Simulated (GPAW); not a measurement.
# LiBr: ε₂ on two meshes of k-points

LiBr, cubic, space group Fm3̄m (No. 225); a = 5.501 Å. Two runs with PBE in GPAW differ in the mesh of k-points. The plot shows ε₂, with Lorentzian lines of 0.30 eV full width. The finer run also keeps more bands (38 against 26), which lie too high to show in the plot.

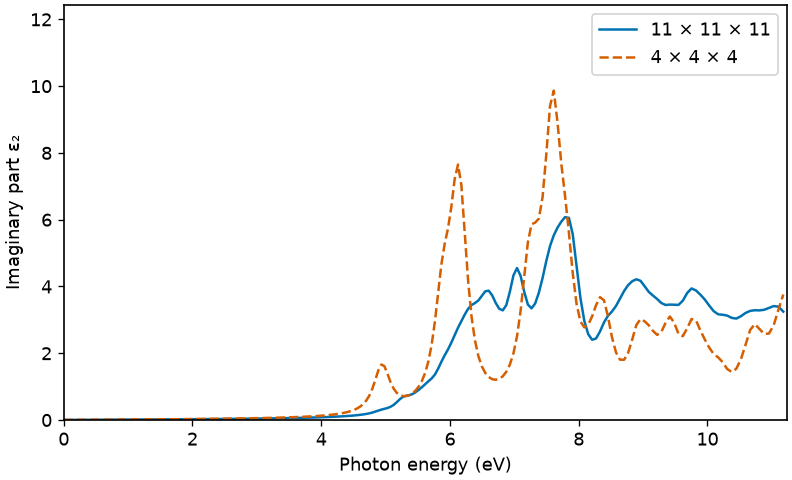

The two curves differ by up to 50 % of the tallest peak. The coarse mesh has peaks at 6.1 and 7.6 eV where the fine one gives less than two thirds of the height. With few points each transition shows as a line of its own, so such peaks belong largely to the sampling, not to the crystal. The finer curve still shows ripples too, so it isn't settled either.

Values given without a source come from calculations.

Measured cost of this study's runs, whether or not they are used above (GPAW, PBE, LiBr, 2 atoms, cutoff 500 eV), all on 1 thread of Arm Neoverse V1, shared host:

| run | k-mesh | local-field cutoff | wall time |
| --- | --- | --- | --- |
| SCF | 7×7×7 | – | 4.6 s |
| states at fixed density | 11×11×11 | – | 78 s |
| dielectric function | 11×11×11 | 60 eV | 7.9 s |
| states at fixed density | 4×4×4 | – | 6.1 s |
| dielectric function | 4×4×4 | 60 eV | 2.8 s |

Each time is that of one step. Some steps read the files of earlier runs, which need not all be listed here.
